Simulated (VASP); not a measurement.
# Sc2Si2O7: dielectric calculation (part 1 of 2)

- system: Sc2Si2O7 (11 atoms in the cell)
- method: Kohn-Sham DFT of a periodic cell, PBE, VASP PAW PBE potentials, recommended, no spin polarisation (VASP 6.6.1)

The structure derives from an entry of the Crystallography Open Database. It belongs to a series of runs on one base structure; here: grid = ENCUT=400 k=4x4x5 EDIFF=1e-05 PREC=Accurate LREAL=False SIGMA=0.01.

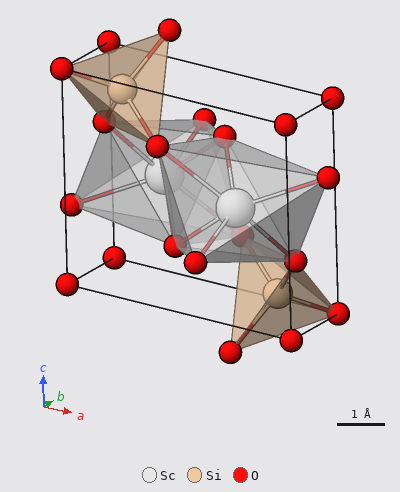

The structure (polyhedral view of the cell of the calculation, seen slightly off an axis; polyhedra are completed across the faces of the cell).

## INCAR
```
SYSTEM = Sc2Si2O7
PREC = Accurate ; ENCUT = 400
EDIFF = 1E-5 ; ISMEAR = 0
SIGMA = 0.01 ; LREAL = .False.
LASPH = .True. ; NELM = 100
ALGO = Normal ; ISIF = 2
LWAVE = .False. ; LCHARG = .False.
GGA = PE ; LEPSILON = .True.
```

## KPOINTS
```
regular mesh
0
Gamma
  4 4 5
  0 0 0
```

## POSCAR
```
Sc2Si2O7
1.0
    3.2800000000     -4.2900000000      0.0000000000
    3.2800000000      4.2900000000      0.0000000000
   -1.0767443201      0.0000000000      4.6160829357
Sc Si O
2 2 7
Direct
    0.3000000000      0.7000000000      0.5000000000
    0.7000000000      0.3000000000      0.5000000000
    0.7780000000      0.7780000000      0.0640000000
    0.2220000000      0.2220000000      0.9360000000
    0.4000000000      0.1000000000      0.7310000000
    0.9000000000      0.6000000000      0.2690000000
    0.6000000000      0.9000000000      0.2690000000
    0.1000000000      0.4000000000      0.7310000000
    0.5970000000      0.5970000000      0.7670000000
    0.4030000000      0.4030000000      0.2330000000
    0.0000000000      0.0000000000      0.0000000000
```

Hardware: 1 thread of AMD EPYC (Zen 5), 450 GiB of memory available, shared host.

Launch command:
```bash
cat potpaw_PBE.64/Sc_sv/POTCAR potpaw_PBE.64/Si/POTCAR potpaw_PBE.64/O/POTCAR > POTCAR
mpirun -np 1 vasp_std > vasp.out
```

## OSZICAR
```
N       E                     dE             d eps       ncg     rms          rms(c)
DAV:   1     0.105702031944E+04    0.10570E+04   -0.29701E+04  2322   0.141E+03
DAV:   2     0.106860804280E+03   -0.95016E+03   -0.93485E+03  2530   0.526E+02
DAV:   3    -0.977014602576E+02   -0.20456E+03   -0.19932E+03  3623   0.213E+02
DAV:   4    -0.110067360243E+03   -0.12366E+02   -0.12339E+02  3612   0.636E+01
DAV:   5    -0.110262261186E+03   -0.19490E+00   -0.19462E+00  3772   0.971E+00    0.290E+01
DAV:   6    -0.918110171420E+02    0.18451E+02   -0.82998E+01  3364   0.641E+01    0.120E+01
DAV:   7    -0.921467108333E+02   -0.33569E+00   -0.72475E+00  3788   0.182E+01    0.633E+00
DAV:   8    -0.920908784703E+02    0.55832E-01   -0.15501E+00  3004   0.611E+00    0.188E+00
DAV:   9    -0.920378907607E+02    0.52988E-01   -0.49210E-01  3428   0.454E+00    0.571E-01
DAV:  10    -0.920362659740E+02    0.16248E-02   -0.65215E-02  3468   0.231E+00    0.319E-01
[... 94 further cycles ...]
RMM:   5    -0.945214179179E+00   -0.36404E-01   -0.29192E-02  4296   0.838E-01    0.148E-01
RMM:   6    -0.951161269344E+00   -0.59471E-02   -0.52363E-03  4323   0.364E-01    0.548E-02
RMM:   7    -0.953892485363E+00   -0.27312E-02   -0.10015E-03  4286   0.132E-01    0.234E-02
RMM:   8    -0.954544671315E+00   -0.65219E-03   -0.37637E-04  4516   0.725E-02    0.162E-02
RMM:   9    -0.955145936223E+00   -0.60126E-03    0.14514E-05  4426   0.308E-02    0.548E-03
RMM:  10    -0.954954962579E+00    0.19097E-03    0.10255E-06  4422   0.182E-02    0.289E-03
RMM:  11    -0.955091890764E+00   -0.13693E-03    0.50520E-05  3970   0.110E-02    0.410E-04
RMM:  12    -0.955071239138E+00    0.20652E-04    0.33938E-05  3309   0.830E-03    0.703E-04
RMM:  13    -0.955088989646E+00   -0.17751E-04    0.40938E-05  3038   0.843E-03    0.249E-04
RMM:  14    -0.955087682808E+00    0.13068E-05    0.38702E-05  3035   0.881E-03    0.469E-05
```

## Parts of OUTCAR
```
SYSTEM = Sc2Si2O7
   PREC = Accurate
   ENCUT = 400
   EDIFF = 1E-5
   ISMEAR = 0
   LREAL = .False.
   LASPH = .True.
   NELM = 100
   ISIF = 2
   GGA = PE
   LEPSILON = .True.

 Found     27 irreducible k-points:

 Following reciprocal coordinates:
            Coordinates               Weight
  0.000000  0.000000  0.000000      1.000000
  0.250000  0.000000 -0.000000      4.000000
  0.500000  0.000000 -0.000000      2.000000
  0.250000  0.250000 -0.000000      2.000000
  0.500000  0.250000  0.000000      4.000000
 -0.250000  0.250000  0.000000      2.000000
   k-points           NKPTS =     27   k-points in BZ     NKDIM =     27   number of bands    NBANDS=     43
   number of dos      NEDOS =    301   number of ions     NIONS =     11
   total plane-waves  NPLWV =  41472
   dimension x,y,z NGX =    36 NGY =   36 NGZ =   32
   dimension x,y,z NGXF=    72 NGYF=   72 NGZF=   64
   ions per type =               2   2   7
   NGX,Y,Z   is equivalent  to a cutoff of  11.08, 11.08, 11.22 a.u.
   NGXF,Y,Z  is equivalent  to a cutoff of  22.17, 22.17, 22.45 a.u.
 SYSTEM =  Sc2Si2O7
   PREC   = accura    normal or accurate (medium, high low for compatibility)
   ISTART =      0    job   : 0-new  1-cont  2-samecut
   ICHARG =      2    charge: 1-file 2-atom 10-const
   ISPIN  =      1    spin polarized calculation?
   LNONCOLLINEAR =      F non collinear calculations
   LSORBIT =      F    spin-orbit coupling
   LASPH  =      T    aspherical Exc in radial PAW
   ENCUT  =  400.0 eV  29.40 Ry    5.42 a.u.   8.81  8.81  7.73*2*pi/ulx,y,z
   NELM   =    100;   NELMIN=  2; NELMDL= -5     # of ELM steps
   EDIFF  = 0.1E-04   stopping-criterion for ELM
   LREAL  =      F    real-space projection
   EDIFFG = 0.1E-03   stopping-criterion for IOM
   NSW    =      0    number of steps for IOM
   IBRION =     -1    ionic relax: 0-MD 1-quasi-New 2-CG
   NFREE  =      0    steps in history (QN), initial steepest desc. (CG)
   ISIF   =      2    stress and relaxation
   ISYM   =      2    0-nonsym 1-usesym 2-fastsym
   POTIM  = 0.5000    time-step for ionic-motion
   TEBEG  =    0.0;   TEEND  =   0.0 temperature during run
   PSTRESS=    0.0 pullay stress
   NELECT =      72.0000    total number of electrons
   NUPDOWN=      -1.0000    fix difference up-down
   EMIN   =  10.00;   EMAX   =-10.00  energy-range for DOS
   EFERMI =   0.00;   METHOD = LEGACY
   ISMEAR =     0;   SIGMA  =   0.01  broadening in eV -4-tet -1-fermi 0-gaus
   EFERMI_NEDOS =   21; number of points for ismear=-14 and -15
   IALGO  =     38    algorithm
   IMIX   =      4    mixing-type and parameters
     AMIX     =   0.40;   BMIX     =  1.00
     AMIX_MAG =   1.60;   BMIX_MAG =  1.00
  volume/ion in A,a.u.               =      11.81        79.70
  Fermi-wavevector in a.u.,A,eV,Ry     =   1.344748  2.541204 24.604040  1.808346
  Thomas-Fermi vector in A             =   2.472716
   LORBIT       =      0    0 simple, 1 ext, 2 COOP (PROOUT), +10 PAW based schemes
   GGA     = PE    functional components
   LHFCALC =     F    Hartree Fock is set to
   AEXX    =    0.0000 exact exchange contribution
   IVDW    =     0    specifies the selected vdW correction
   LEPSILON=     T    determine dielectric tensor
   LRPA    =     F    only Hartree local field effects (RPA)
 non-spin polarized calculation
 Gauss-broadening in eV      SIGMA  =   0.01
  energy-cutoff  :      400.00
  volume of cell :      129.91
 maximum number of plane-waves:      2378
   NGX = 17   NGY = 17   NGZ = 15

--------------------------------------- Ionic step        1  -------------------------------------------

 number of electron      72.0000021 magnetization

 E-fermi :   2.7233     XC(G=0): -10.2778     alpha+bet :-11.7299

 val. band max:        2.6372230952   @ k =   0.0000   0.0000   0.4000
 cond. band min:       6.7961877374   @ k =   0.5000   0.5000  -0.0000
 fundamental gap:      4.1589646422
 Fermi energy:         2.7232909895

 k-point     1 :       0.0000    0.0000    0.0000
  band No.  band energies     occupation
      1     -45.3016      2.00000
      2     -45.2792      2.00000
      3     -24.0108      2.00000
      4     -23.9872      2.00000
      5     -23.9868      2.00000
      6     -23.9074      2.00000
      7     -23.8715      2.00000
      8     -23.7943      2.00000
      9     -17.1338      2.00000
     10     -15.1734      2.00000
     11     -14.7802      2.00000
     12     -13.9594      2.00000
     13     -13.8661      2.00000
     14     -13.8151      2.00000
     15     -13.7618      2.00000
     16      -5.7749      2.00000
     17      -3.2609      2.00000
     18      -2.0962      2.00000
     19      -1.8981      2.00000
     20      -1.8768      2.00000
     21      -1.4447      2.00000
     22      -1.1006      2.00000
     23      -0.9588      2.00000
     24      -0.7622      2.00000
     25       0.2640      2.00000
     26       0.2747      2.00000
     27       0.3647      2.00000
     28       0.6780      2.00000
     29       0.7142      2.00000
     30       1.0161      2.00000
     31       1.6735      2.00000
     32       1.8162      2.00000
     33       1.9288      2.00000
     34       2.1288      2.00000
     35       2.3177      2.00000
     36       2.5805      2.00000
     37       7.0087      0.00000
     38       7.0781      0.00000
     39       7.4606      0.00000
     40       7.5433      0.00000
     41       7.5670      0.00000
     42       7.8140      0.00000
     43       8.1944      0.00000

 k-point     2 :       0.2500    0.0000   -0.0000
  band No.  band energies     occupation
      1     -45.2987      2.00000
      2     -45.2821      2.00000
      3     -24.0031      2.00000
      4     -23.9838      2.00000
      5     -23.9728      2.00000
      6     -23.9159      2.00000
      7     -23.8648      2.00000
      8     -23.8217      2.00000
      9     -17.0896      2.00000
     10     -15.3116      2.00000
     11     -14.5979      2.00000
     12     -14.0128      2.00000
     13     -13.8918      2.00000
     14     -13.8259      2.00000
     15     -13.7719      2.00000
     16      -5.8399      2.00000
     17      -3.0476      2.00000
     18      -2.1626      2.00000
     19      -1.9288      2.00000
     20      -1.8637      2.00000
     21      -1.3396      2.00000
     22      -1.1392      2.00000
     23      -0.7647      2.00000
     24      -0.4602      2.00000
     25       0.0352      2.00000
     26       0.2253      2.00000
     27       0.3344      2.00000
     28       0.5065      2.00000
     29       0.7447      2.00000
     30       1.1095      2.00000
     31       1.4401      2.00000
     32       1.7874      2.00000
     33       1.8229      2.00000
     34       2.1541      2.00000
     35       2.2022      2.00000
     36       2.5344      2.00000
     37       7.0255      0.00000
     38       7.1801      0.00000
     39       7.3546      0.00000
     40       7.5114      0.00000
     41       7.6935      0.00000
     42       7.7588      0.00000
     43       8.5950      0.00000

 k-point     3 :       0.5000    0.0000   -0.0000
  band No.  band energies     occupation
      1     -45.2940      2.00000
      2     -45.2868      2.00000
      3     -24.0109      2.00000
      4     -23.9677      2.00000
      5     -23.9288      2.00000
      6     -23.9270      2.00000
      7     -23.8881      2.00000
      8     -23.8435      2.00000
      9     -17.0439      2.00000
     10     -15.3997      2.00000
     11     -14.4680      2.00000
     12     -14.0603      2.00000
     13     -13.9294      2.00000
     14     -13.8306      2.00000
     15     -13.7825      2.00000
     16      -5.9071      2.00000
     17      -2.6234      2.00000
     18      -2.4451      2.00000
     19      -2.0452      2.00000
     20      -1.8313      2.00000
     21      -1.2780      2.00000
     22      -0.6127      2.00000
     23      -0.5677      2.00000
     24      -0.2987      2.00000
     25      -0.2757      2.00000
     26       0.0192      2.00000
     27       0.0227      2.00000
     28       0.4448      2.00000
     29       0.8942      2.00000
     30       0.9944      2.00000
     31       1.4835      2.00000
     32       1.7218      2.00000
     33       1.8130      2.00000
     34       1.9468      2.00000
     35       2.2476      2.00000
     36       2.4296      2.00000
     37       6.9875      0.00000
     38       7.1160      0.00000
     39       7.3012      0.00000
     40       7.5720      0.00000
     41       7.7589      0.00000
     42       7.8255      0.00000
     43       8.8300      0.00000

 k-point     4 :       0.2500    0.2500   -0.0000
  band No.  band energies     occupation
      1     -45.2939      2.00000
      2     -45.2867      2.00000
      3     -24.0147      2.00000
      4     -23.9606      2.00000
      5     -23.9429      2.00000
      6     -23.9069      2.00000
      7     -23.8995      2.00000
      8     -23.8413      2.00000
      9     -17.0447      2.00000
     10     -15.4014      2.00000
     11     -14.4463      2.00000
     12     -14.0122      2.00000
     13     -13.9784      2.00000
     14     -13.9149      2.00000
     15     -13.7142      2.00000
     16      -5.9071      2.00000
     17      -2.7576      2.00000
     18      -2.2627      2.00000
     19      -1.9708      2.00000
     20      -1.8818      2.00000
     21      -1.2090      2.00000
     22      -0.7108      2.00000
     23      -0.6453      2.00000
     24      -0.4590      2.00000
     25      -0.3106      2.00000
     26       0.0640      2.00000
     27       0.1642      2.00000
     28       0.5914      2.00000
     29       0.9094      2.00000
     30       1.0677      2.00000
     31       1.2037      2.00000
     32       1.4563      2.00000
     33       2.0420      2.00000
     34       2.1261      2.00000
     35       2.2340      2.00000
     36       2.4109      2.00000
     37       7.0469      0.00000
     38       7.2241      0.00000
     39       7.3593      0.00000
     40       7.4661      0.00000
     41       7.6904      0.00000
     42       7.7394      0.00000
     43       8.7847      0.00000
```

Timing: the VASP run behind this (11 atoms in its input) took 9.5 min of wall time on one MPI rank of AMD EPYC 9R45 (Zen 5). The machine was shared with other jobs.
